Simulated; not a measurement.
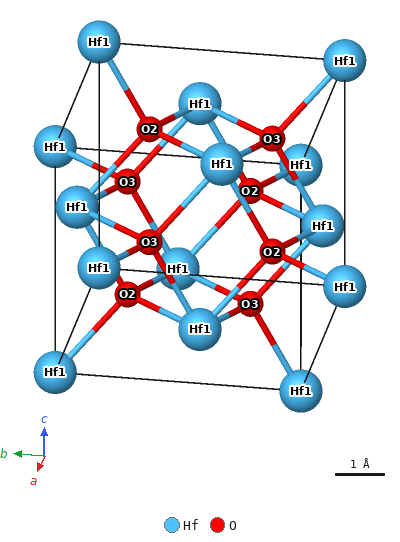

**Figure 1.** The structure as given in the input (ball-and-stick view of the cell 4 times as large as that of the calculation, set on its symmetry axes, seen at an oblique angle; atoms are numbered from 1 in the order of the input).

# HfO2: single-point calculation

HfO2 (3 atoms in the cell), computed with DFT PBE, scalar-relativistic, plane waves, PAW, no spin polarisation.

The structure was made by swapping elements on the sites of another compound; it need not be a known phase. It belongs to a series of runs on one base structure; here: band edges sought over the zone. Figures and captions count atoms from 1; the log counts them from 0 in places.

**Input file**
```yaml
crystal:
  lattice:
    - [0.0, 2.549137619, 2.549137619]
    - [2.549137619, 0.0, 2.549137619]
    - [2.549137619, 2.549137619, 0.0]
  atoms:
    - { symbol: Hf, position: [0.0, 0.0, 0.0] }
    - { symbol: O, position: [0.25, 0.25, 0.25] }
    - { symbol: O, position: [0.75, 0.75, 0.75] }
basis:
  ecutwfc: 420
kpoints:
  mp_grid: { grid: [8, 8, 8] }
  band_path: { path: [VBM, CBM], npoints: 2 }
hamiltonian:
  xc: pbe
scf:
  occupations: { method: gaussian, width: 0.02 }
output:
  forces: true
  stress: true
  eigenvalues: true
checkpoint:
  read: start.run
  write: ck
  compress: false
  write_wavefunctions: false
  write_every: 100000
```

Launched with:
```bash
dft run input.yaml --threads 1 --pin off --max-ram 2560MiB --backend cpu --events-out ev --progress --plain --runs-dir out
```

**Output**
```
Engine: dft, x86_64-unknown-linux-gnu
Pseudopotentials: kind: paw
Pseudopotential: Hf, paw, valence charge 26, recommended cutoff 420 eV (normal), Hf.paw
Pseudopotential: O, paw, valence charge 6, recommended cutoff 420 eV (normal), O.paw
Functional definition: PBE
  parameter kappa = 0.804
  parameter beta = 0.06672455060314922
  exchange = pbe_x(kappa = kappa, mu = beta*pi^2/3)
  correlation = pbe_c(beta = beta)
Crystal: 3 atoms, lattice volume = 33.129 Å³
Basis set: ecut = 420 eV, 645 PW (Γ), exchange–correlation on 50×50×50 points (8 copies of the dense FFT grid, shifted against one another)
Bands: 23, of which v1, the nominal top of the filled ones, is band 19 counted from 1 (18 counted from 0)
Symmetry: 48 space group operations
Space group: Fm-3m (ITA 225), of the structure as read, at distance tolerance 3.2e-5 Å
k-points: 29 of 512
Non-local potential: Hf, projectors of the file, l = 0: 3, l = 1: 2, l = 2: 2, l = 3: 3
Non-local potential: O, projectors of the file, l = 0: 2, l = 1: 2, l = 2: 1
PAW form: soft (Blöchl's): semilocal exchange-correlation on the pseudo side does not see the compensation charge
PAW one-centre angular grid: Hf, 590 points (default); XC on 64 Gauss nodes
PAW one-centre angular grid: O, 110 points (default); XC on 64 Gauss nodes
Initial density: read from a saved state, or passed on in memory by an earlier SCF of this step, an earlier step, the calling program or the single point that the run made first
Stability of the state it starts from, as read at its close in the unpolarized treatment: not read negative (Ritz values of 1 − χ₀K, real part plus size of imaginary part, from 0.98 to 1.6, by its mixing steps under the symmetry group of the SCF that read it)
Initial wavefunctions: pseudopotential atomic-orbital guess
Functional: x = pbe(κ = 0.804, μ = 0.2195149727645171), c = pbe(β = 0.06672455060314922)
iter 1 solved again at ethr=3.21e-8 eV; its pass at ethr=3.10e-3 eV (dr2=1.22e-5 eV) is discarded
SCF iter   1: F=—  HF=-16861.410366 eV  |F-HF|=—  |Δ(HF+E_count)|=         —  Δρ=2.95e-7  dr2=1.03e-11  ethr=3.21e-8  ⟨swp⟩=3.2  Hψ=4551  notcnv=0
eigensolver tolerance schedule: the retry pair's looser diagonalisation over-reported the residual by 1182598.34 of it (diagonalisation noise at an unbounded share of the residual, at the tolerance the schedule requests for it); recorded, not acted on — ethr = c·dr2/N_el stays at c = 1.0e-1
preconditioner: auto → none  [insulator: Δε(μ)=3.745 eV  Ē_g=18.201 eV  σ=0.020 eV  W_gap=1.00  n_scr=14 (ndim 8)  ℏωp=38.7 eV  f_vac=0.071  D(μ)=0.00/eV (n_scr^D=0)  ε∞_Penn≈5.5]
SCF iter   2: F=-16861.410366 eV  HF=-16861.410366 eV  |F-HF|=3.64e-12  |Δ(HF+E_count)|=   5.33e-9  Δρ=2.04e-7  dr2=8.12e-12  ethr=1.00e-12  ⟨swp⟩=6.3  Hψ=3031  notcnv=0
SCF 1 converged in 2 iterations: F = -16861.410366 eV  dr2 = 8.12e-12
  greatest PAW one-centre occupation: 0.999 electrons in one spin orbital (limit 2), on the Hf atom at site 0 (counted from 0), in its partial waves of l = 3
NSCF: frozen V_eff on 16 k-points
NSCF: frozen V_eff on 16 k-points
NSCF: frozen V_eff on 12 k-points
NSCF: frozen V_eff on 11 k-points
NSCF: frozen V_eff on 3 k-points
NSCF: frozen V_eff on 3 k-points
NSCF: frozen V_eff on 3 k-points
NSCF: frozen V_eff on 3 k-points
NSCF: frozen V_eff on 3 k-points
SCF converged after 2 iterations
Free energy (F): -16861.410366 eV
Harris-Foulkes:  -16861.410366 eV  (|F-HF|=3.64e-12)
Internal energy: -16861.410366 eV  (E = F + TS)
E sigma→0 (E₀):  -16861.410366 eV
Fermi energy:    17.593785 eV
--- Per-component energies (eV) ---
  E_band       = 39.891598
  E_kinetic    = 770.725215
  E_local      = -5783.606617  (includes V_loc(G=0)·N_el)
  E_nonlocal   = -1147.451627
  E_hartree    = 2649.502785
  E_xc         = -447.569909
  E_vxc        = -454.581057  (∫ρ·V_xc dr)
  E_paw        = -7242.399274  (= ΣΔE_a)
  E_vpaw       = 1355.794867  (= ΣTr[D̂ρ^β])
  E_aug_tail   = 0.005009  (compensation charges beyond the density's cutoff)
  E_ewald      = -5660.615948
  E_smearing   = -0.000000  (= −TS)
  E_closure    = 0.000000  (closes the sum)
  Σ components = -16861.410366   (vs F -16861.410366, Δ=0.00e0)
--- Forces (eV/Å), atoms counted from 1 ---
  atom   1  Hf    -0.00000000     0.00000000    -0.00000000
  atom   2  O      0.00000000     0.00000000     0.00000000
  atom   3  O     -0.00000000    -0.00000000     0.00000000
  max |Σ_I F_I| component: 5.78e-19 eV/Å
--- Stress (GPa, compression-positive) ---
       -0.099654      -0.000000      -0.000000
       -0.000000      -0.099654      -0.000000
        0.000000      -0.000000      -0.099654
  P = ⅓ Tr σ = -0.0997 GPa (-0.997 kbar)
--- Band table (eV; the first three rows and the last of 29) ---
  k-point 0: bands = ["-45.3900", "-13.9196", "-13.9196", "-13.9196", "-2.9492", "-0.1695", "4.7129", "4.7129", "4.7129", "4.7762", "4.7762", "4.7762", "4.9757", "10.4316", "10.4316", "10.4316", "15.1106", "15.1106", "15.1106", "19.5666", "19.5666", "21.3751", "25.9496"]
  k-point 1: bands = ["-45.3882", "-13.9834", "-13.9266", "-13.9266", "-2.7510", "-0.3065", "4.7160", "4.7160", "4.7167", "4.7709", "4.7709", "4.7764", "4.9324", "10.5822", "10.5822", "10.8484", "14.6514", "14.8319", "14.8319", "19.8442", "19.8442", "21.9864", "25.2754"]
  k-point 2: bands = ["-45.3836", "-14.1319", "-13.9434", "-13.9434", "-2.2803", "-0.5906", "4.7220", "4.7220", "4.7286", "4.7605", "4.7605", "4.7767", "4.8549", "10.9518", "10.9518", "11.8113", "13.7414", "14.3184", "14.3184", "20.2608", "20.2608", "22.6426", "24.7662"]
  k-point 28: bands = ["-45.3729", "-14.1982", "-14.1982", "-14.0385", "-1.0762", "-1.0762", "4.7390", "4.7409", "4.7417", "4.7463", "4.7463", "4.7668", "4.7668", "10.4891", "10.7003", "13.1668", "13.1668", "14.3070", "15.5171", "20.4739", "20.8057", "22.6627", "22.6627"]
```

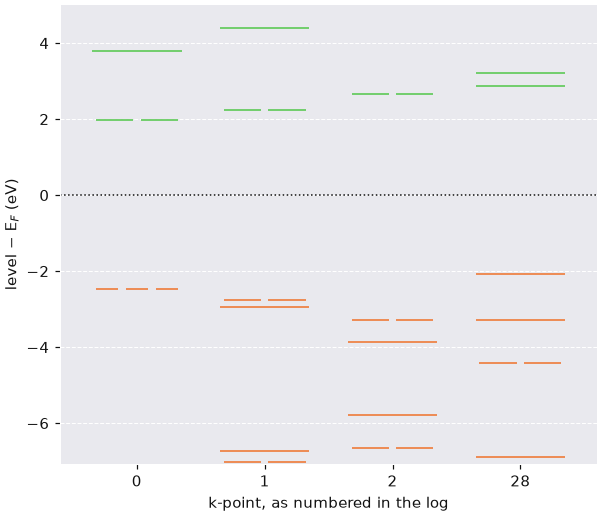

**Figure 2.** Kohn–Sham levels near the Fermi level (dotted) at the few k-points that the log prints; levels within 0.02 eV of each other stand side by side. Among these points the highest filled and lowest empty levels are 4.05 eV apart; the gap on the full mesh, 3.74 eV, has an edge at a point that isn't printed.

**Key numbers**

```json
{"quantity": "outcome", "value": "converged"}
{"quantity": "space group (tolerance 0.01 Å)", "value": "Fm-3m (225)"}
{"quantity": "electrons treated", "value": "38"}
{"quantity": "free energy", "value": "−16861.4104 eV"}
{"quantity": "Fermi energy", "value": "17.594 eV"}
{"quantity": "gap on the k-point mesh", "value": "3.74 eV"}
{"quantity": "gap on the band path", "value": "3.74 eV"}
{"quantity": "pressure", "value": "−0.10 GPa"}
{"quantity": "largest force (length of the vector)", "value": "under 0.001 eV/Å"}
{"quantity": "hardware", "value": "1 thread of Intel Xeon (Granite Rapids), 64 GiB of memory available, shared host"}
{"quantity": "wall time", "value": "1.5 s"}
{"quantity": "peak memory", "value": "0.33 GiB"}
```

**Notes**

Spin–orbit coupling is left out, which matters for Hf.
